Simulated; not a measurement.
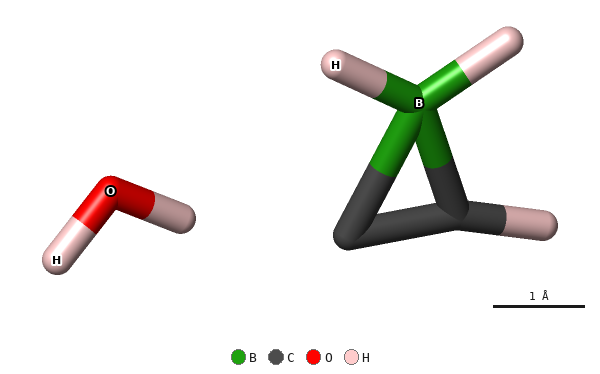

**Figure 1.** The structure (stick view, seen at a tilt). Bond lengths as drawn: B–C 1.59 to 1.73 Å, B–H 1.19 to 1.20 Å, C–C 1.27 Å, C–H 1.07 Å and H–O 0.96 to 0.97 Å.

# Run report: C$_{2}$H$_{5}$BO, single-point calculation

- system: C$_{2}$H$_{5}$BO
- method: RKS wB97M-V/def2-TZVPP

The geometry comes from this level: PBE0-D4/def2-TZVP.

What the program printed
```
Functional definition: wB97M-V
  name "wB97M-V"
  cite "Mardirossian & Head-Gordon, J. Chem. Phys. 144, 214110 (2016) doi:10.1063/1.4952647"
  cite "Becke, J. Chem. Phys. 107, 8554 (1997) doi:10.1063/1.475007"
  cite "Vydrov & Van Voorhis, J. Chem. Phys. 133, 244103 (2010) doi:10.1063/1.3521275"
  # Of w^i u^j: cxij and so on, Table III.
  parameter omega = 0.3/bohr
  parameter cx = 0.15
  parameter cx01 = 1.007
  parameter cx10 = 0.259
  parameter css00 = 0.443
  parameter css04 = -1.437
  parameter css10 = -4.535
  parameter css20 = -3.390
  parameter css43 = 4.278
  parameter cos00 = 1.000
  parameter cos10 = 1.358
  parameter cos20 = 2.924
  parameter cos21 = -8.812
  parameter cos60 = -1.390
  parameter cos61 = 9.142
  parameter b = 6.0
  parameter c = 0.01
  gx(w, u) = 1 - cx + cx01*u + cx10*w
  gss(w, u) = css00 + css04*u^4 + css10*w + css20*w^2 + css43*w^4*u^3
  gos(w, u) = cos00 + cos10*w + (cos20 + cos21*u)*w^2 + (cos60 + cos61*u)*w^6
  exchange = spin_sum(e_x_unif_sr(omega)*gx(b97_w, b97_u_x)) + cx*exact_x_sr(omega) + exact_x_lr(omega)
  correlation = spin_sum(e_c_pw_mod_same_spin*gss(b97_w, b97_u_same))
      + integral(e_c_pw_mod_opposite_spin*gos(b97_w_opposite, b97_u_opposite)) + vv10(b, c)
975 factors; their error is unknown
256 factors; integrals over basis functions are off by at most 1.1e-5 eV
mean field evaluation 1: about -4870.0930 eV, gradient 5.2e1 eV
mean field evaluation 2: about -4870.9981 eV, gradient 5.1e1 eV
mean field evaluation 4: about -4875.0831 eV, gradient 1.6e0 eV
mean field evaluation 8: about -4875.0940 eV, gradient 1.3e-1 eV
mean field evaluation 16: about -4875.0894 eV, gradient 1.9e-4 eV
mean field -4875.08942951 eV, -179.1562320801 hartree, gradient 3.4e-5 eV, S^2 0.000000; 0 other end points of the search recorded, 0 dependent functions left out
reference -4875.08947807 eV, -179.1562338647 hartree; 15, 15 occupied and 179, 179 virtual orbitals, 975 factors
Total energy: -4875.08947807 eV, -179.1562338647 hartree
```

This output came from the following input.

Input file
```yaml
crystal:
  periodic: [false, false, false]
  atoms:
    - {symbol: B, position_ang: [-0.270407, 0.987589, -0.744066]}
    - {symbol: C, position_ang: [1.311501, 0.935511, -0.658653]}
    - {symbol: C, position_ang: [0.888031, -0.043143, 0.030675]}
    - {symbol: O, position_ang: [-1.101213, -1.909166, 1.291830]}
    - {symbol: H, position_ang: [-1.238343, 0.419013, -0.362824]}
    - {symbol: H, position_ang: [-0.447174, 1.944954, -1.438284]}
    - {symbol: H, position_ang: [1.977874, 1.627207, -1.135610]}
    - {symbol: H, position_ang: [-0.741612, -2.502304, 1.953406]}
    - {symbol: H, position_ang: [-0.338080, -1.412360, 0.954723]}
basis:
  gaussian: {orbitals: def2-TZVPP}
hamiltonian: {xc: {name: wB97M-V}}
```

Command:
```bash
dft run in.yaml --threads 2 --pin off --events-out ev --progress --plain --max-ram 4352MiB
```

Key numbers

| quantity | value |
| --- | --- |
| outcome | converged |
| total energy | −4875.0895 eV |
| SCF solution under orbital rotations | stable |
| hardware | 2 threads of Intel Xeon @ 2.50GHz, 11 GiB of memory available, shared host |
| wall time | 10 s (CPU time 19 s) |
| peak memory | 0.46 GiB |
